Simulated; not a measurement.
**One shape, several levels: doublet H2O−**

We compute a comparison of 6 runs (UHF/STO-3G, UB3LYP/6-31G*, U-r2SCAN/aug-cc-pVTZ, U-wB97X/aug-cc-pVTZ, UCAM-B3LYP/aug-cc-pVTZ, UHSE06/aug-cc-pVTZ) of doublet H2O−. 

The calculation is run with an electronic-structure code.

24 further runs of the same task are left out: 24 set aside as unsound or not needed.

**What is known from experiment.**

The water molecule has been measured as vapour, isolated in solid neon, and enclosed singly in $\mathrm{C_{60}}$, where the cage alters its properties.

Infrared absorption of solid $\mathrm{H_2O@C_{60}}$ at 5 K puts the bending fundamental $\nu_2$ at $1569.2\ \mathrm{cm^{-1}}$ for ortho and $1571.0\ \mathrm{cm^{-1}}$ for para water, and the symmetric stretch $\nu_1$ at $3573.2$ and $3573.7\ \mathrm{cm^{-1}}$ respectively [2]. The antisymmetric stretch $\nu_3$, an average of two rovibrational lines, is $3659.6\ \mathrm{cm^{-1}}$ [2]. Combination bands lie at $5205.2$ ($\nu_2+\nu_3$), $6716.6$ ($2\nu_2+\nu_3$, 10 K) and $7065.8\ \mathrm{cm^{-1}}$ ($\nu_1+\nu_3$) [2]. The overtones $2\nu_2$, $3105.5\ \mathrm{cm^{-1}}$ at 10 K, and $2\nu_1$, $7027.0\ \mathrm{cm^{-1}}$, are estimates from para lines less their rotational energy [2]. Relative to free water, the cage lowers the bend and its overtone by 1.6% and the other frequencies by about 2.4% [2]. In solid neon at 6.5 K, a water band in the bending region appears at $1595.9\ \mathrm{cm^{-1}}$ [3]. Anharmonicity places the fundamentals of free water below its harmonic wavenumbers, by roughly $180\ \mathrm{cm^{-1}}$ for the stretches and $50\ \mathrm{cm^{-1}}$ for the bend, and the cage shift is additional.

The caged molecule also absorbs at $110\ \mathrm{cm^{-1}}$ through quantised motion of its centre of mass [2]. Fitted ground-state rotational constants, which absorb translation–rotation coupling, are $A=24.15\pm0.17$, $B=15.3\pm0.8$ and $C=8.48\pm0.07\ \mathrm{cm^{-1}}$ [2]. The dipole moment is $0.50\pm0.05$ D from infrared intensities, against $0.51\pm0.05$ D from earlier dielectric measurements [2]. Both are about a quarter of the free-molecule value, a reduction ascribed to the opposing dipole induced in the cage [2].

For $\mathrm{H_2{}^{17}O}$ vapour at 0.1–0.3 Pa, Lamb-dip spectroscopy gives $216698971.73\pm0.02$ MHz for the $1_{11}\leftarrow0_{00}$ line of the $(200)\leftarrow(000)$ overtone, with hyperfine structure removed [4]. This is a single rovibrational line, not the band origin. The $^{17}\mathrm{O}$ quadrupole coupling constants in the excited (200) state are $\chi_{aa}=-8.86\pm0.09$ and $\chi_{bb}=-1.86\pm0.14$ MHz, with $3\sigma$ uncertainties [4].

Electron impact gives an appearance energy of $12.6\pm0.5$ eV for $\mathrm{H_2O^+}$, measured on residual water from a copper carboxylate sample [5]. Emission from excited $\mathrm{H_2O^+}$ in high bending levels begins at $15.8\pm0.3$ eV, compared with an earlier $15.0\pm0.5$ eV [1]; these are not lowest ionisation energies.

Dissociation to $\mathrm{OH}(A\,^2\Sigma^+)$ has an emission threshold of $9.4\pm0.3$ eV, just above the thermochemical minimum, while an earlier measurement gave $9.0\pm0.3$ eV [1]. The two agree within their uncertainties. Balmer-$\alpha$ emission from the hydrogen fragment starts at $17.74\pm0.3$ eV, and emission from $\mathrm{OH^+}(A\,^3\Pi)$ at about $23.0\pm0.3$ eV [1]. The latter exceeds its thermochemical minimum by more than 1 eV, so it is better read as an onset of detectable emission than as a reaction energy.

Sources

[1] "Diagnostics of collisions between electrons and water molecules in near-ultraviolet and visible wavelengths" (2019, arXiv:1909.08878)
[2] "Infrared spectroscopy of endohedral water in C$_{60}$" (2021, arXiv:2102.06389)
[3] "Separate silicate and carbonaceous solids formed from mixed atomic and molecular species diffusing in neon ice" (2020, arXiv:2002.10728)
[4] "Hyperfine-Resolved Near-Infrared Spectra of H217O" (2021, doi:10.1021/acs.jpca.1c05681)
[5] "Electron interaction with copper(II) carboxylate compounds" (2018, doi:10.3762/bjnano.9.38)

The runs below aren't set against these values.

**1. The system as given**

The species is H2O− (3 atoms), meant as a doublet with charge -1. SMILES of the parent species: `O`. The shape is that of a PBE0-D4/def2-TZVP optimisation. That shape belongs to the parent species and isn't relaxed for this state.

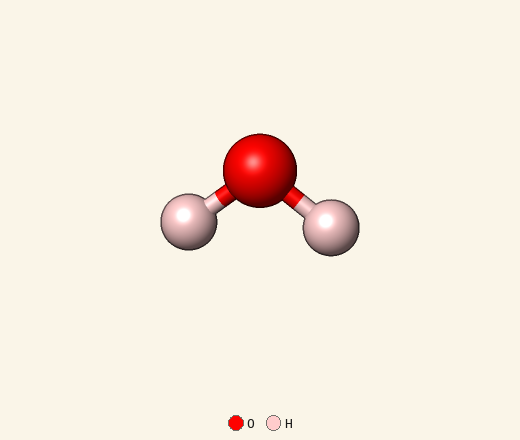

The structure, seen from a chosen angle (oxygen red, hydrogen pink).

**2. The energy at UHF/STO-3G (run 1)**

File molecule.yaml:

```yaml
crystal:
  periodic: [false, false, false]
  atoms:
    - symbol: O
      position_ang: [-0.302700, 0.200200, -0.140600]
    - symbol: H
      position_ang: [0.466500, 0.548400, 0.315300]
    - symbol: H
      position_ang: [-0.163800, -0.748600, -0.174700]
basis:
  gaussian: {orbitals: STO-3G}
total_charge: -1
magnetization: {spin_polarized: true, initial_magnetization: 1}
hamiltonian: {xc: hf}
accuracy: high
output: {orbitals: {seedname: orbitals}}
```

Started as:

```console
dft run molecule.yaml --threads 1 --pin off --max-ram 3480MiB --events-out events.jsonl --progress --plain --runs-dir runs
```

The log of the run:

```text
Warning: RAYON_NUM_THREADS=1 ignored (pool sized by the plan → 1); use --threads N
Functional definition: HF
  name "HF"
  exchange = exact_x
  correlation = 0
92 factors; integrals over basis functions are off by at most 3.2e-8 eV
mean field evaluation 1: about -2023.4091 eV, gradient 6.8e0 eV
mean field evaluation 2: about -2023.5526 eV, gradient 6.8e0 eV
mean field evaluation 4: about -2023.9469 eV, gradient 9.2e-1 eV
mean field evaluation 8: about -2023.9614 eV, gradient 2.4e-7 eV
mean field -2023.96135324 eV, -74.3792078413 hartree, gradient 1.9e-8 eV, S^2 0.758528; 0 other end points of the search recorded, 0 dependent functions left out
reference -2023.96135324 eV, -74.3792078413 hartree; 6, 5 occupied and 1, 2 virtual orbitals, 92 factors
Total energy: -2023.96135324 eV, -74.3792078413 hartree
```

Wall time 0.04 s (1 thread of Arm Neoverse V2, shared host).

**3. A single-point energy at UB3LYP/6-31G(d) (Cartesian functions) (run 2)**

File molecule.yaml:

```yaml
crystal:
  periodic: [false, false, false]
  atoms:
    - {symbol: O, position_ang: [-0.302700, 0.200200, -0.140600]}
    - {symbol: H, position_ang: [0.466500, 0.548400, 0.315300]}
    - {symbol: H, position_ang: [-0.163800, -0.748600, -0.174700]}
basis:
  gaussian: {orbitals: "6-31G*"}
total_charge: -1
magnetization: {spin_polarized: true, initial_magnetization: 1}
hamiltonian: {xc: {name: B3LYP}}
accuracy: high
output: {orbitals: {seedname: orbitals}}
```

Started as:

```console
dft run molecule.yaml --threads 1 --pin off --max-ram 3480MiB --events-out events.jsonl --progress --plain --runs-dir runs
```

The log of the run:

```text
Warning: RAYON_NUM_THREADS=1 ignored (pool sized by the plan → 1); use --threads N
Functional definition: B3LYP
  name "B3LYP"
  parameter a0 = 0.2
  parameter ax = 0.72
  parameter ac = 0.81
  exchange = (1 - a0 - ax)*slater_x + ax*b88_x + a0*exact_x
  correlation = (1 - ac)*vwn_rpa_c + ac*lyp_c
309 factors; integrals over basis functions are off by at most 1.8e-9 eV
mean field evaluation 1: about -2073.6089 eV, gradient 1.7e1 eV
mean field evaluation 2: about -2072.8018 eV, gradient 2.4e1 eV
mean field evaluation 4: about -2074.6410 eV, gradient 1.7e-1 eV
mean field evaluation 8: about -2074.6425 eV, gradient 9.8e-4 eV
mean field evaluation 16: about -2074.6425 eV, gradient 2.8e-8 eV
mean field -2074.64250689 eV, -76.2417058851 hartree, gradient 2.8e-8 eV, S^2 0.751343; 0 other end points of the search recorded, 0 dependent functions left out
reference -2074.64252947 eV, -76.2417067148 hartree; 6, 5 occupied and 13, 14 virtual orbitals, 309 factors
Total energy: -2074.64252947 eV, -76.2417067148 hartree
```

Run time: 0.56 s. Hardware: 1 thread of Arm Neoverse V2, shared host.

Runs 3 to 5 aren't shown in full; the table further down has their settings and results.

**4. A single-point energy at UHSE06/aug-cc-pVTZ (run 6)**

File in.yaml:

```yaml
crystal:
  periodic: [false, false, false]
  atoms:
    - {symbol: O, position_ang: [-0.302700, 0.200200, -0.140600]}
    - {symbol: H, position_ang: [0.466500, 0.548400, 0.315300]}
    - {symbol: H, position_ang: [-0.163800, -0.748600, -0.174700]}
basis:
  gaussian:
    orbitals: aug-cc-pVTZ
total_charge: -1
magnetization:
  spin_polarized: true
  initial_magnetization: 1
hamiltonian:
  xc: hse06
accuracy: high
output:
  orbitals: {seedname: orbitals}
```

Started as:

```console
dft run in.yaml --threads 1 --pin off --max-ram 3480MiB --events-out events.jsonl --progress --plain --runs-dir runs
```

The log of the run:

```text
Warning: RAYON_NUM_THREADS=1 ignored (pool sized by the plan → 1); use --threads N
Functional definition: HSE06
  name "HSE06"
  parameter a = 0.25
  parameter omega = 0.11/bohr
  exchange = pbe_x - a*pbe_x_sr(omega) + a*exact_x_sr(omega)
  correlation = pbe_c
1351 factors; integrals over basis functions are off by at most 2.9e-9 eV
81 factors; integrals over basis functions are off by at most 1.7e-9 eV
mean field evaluation 1: about -2074.2458 eV, gradient 3.0e1 eV
mean field evaluation 2: about -2070.4005 eV, gradient 5.0e1 eV
mean field evaluation 4: about -2077.9017 eV, gradient 3.9e-1 eV
mean field evaluation 8: about -2077.8273 eV, gradient 5.3e-2 eV
mean field evaluation 16: about -2077.8270 eV, gradient 3.8e-5 eV
mean field evaluation 32: about -2077.4221 eV, gradient 2.4e-2 eV
mean field -2077.82703021 eV, -76.3587349584 hartree, gradient 4.9e-8 eV, S^2 0.750092; 3 other end points of the search recorded, 0 dependent functions left out
reference -2077.82703274 eV, -76.3587350513 hartree; 6, 5 occupied and 86, 87 virtual orbitals, 1351 factors
Total energy: -2077.82703274 eV, -76.3587350513 hartree
```

Wall time 13 s (1 thread of Arm Neoverse V2, shared host); peak memory 0.21 GiB.

**5. The series**

```
run                                level  Cartesian functions  energy (Eh)  HOMO energy (eV)  LUMO energy (eV)   ⟨S²⟩  wall time
  1                           UHF/STO-3G                   no   -74.379208             15.40             32.26  0.759     0.04 s
  2  UB3LYP/6-31G* (Cartesian functions)                  yes   -76.241707              7.41             10.16  0.751     0.56 s
  3                 U-r2SCAN/aug-cc-pVTZ                   no   -76.403146              1.89              2.29  0.750       16 s
  4                  U-wB97X/aug-cc-pVTZ                   no   -76.415137              0.65              3.71  0.751       25 s
  5               UCAM-B3LYP/aug-cc-pVTZ                   no   -76.418867              1.07              3.23  0.750      3.9 s
  6                   UHSE06/aug-cc-pVTZ                   no   -76.358735              1.81              2.47  0.750       13 s
```

**6. Outcome**

| quantity | value |
| --- | --- |
| run 6: total energy | -76.35874 Eh |
| run 6: HOMO energy (highest over α and β) | 1.81 eV |
| run 6: LUMO energy (lowest over α and β) | 2.47 eV |
| run 6: ⟨S²⟩ | 0.750 |

**Reading.** Totals of different functionals can't be ranked against each other. In runs 1, 2, 3, 4, 5, 6 the HOMO lies above zero, so the outermost electron may be held by the basis alone. In run 1 the basis is minimal, so the values are rough. All runs together took 58 s, the longest 25 s.
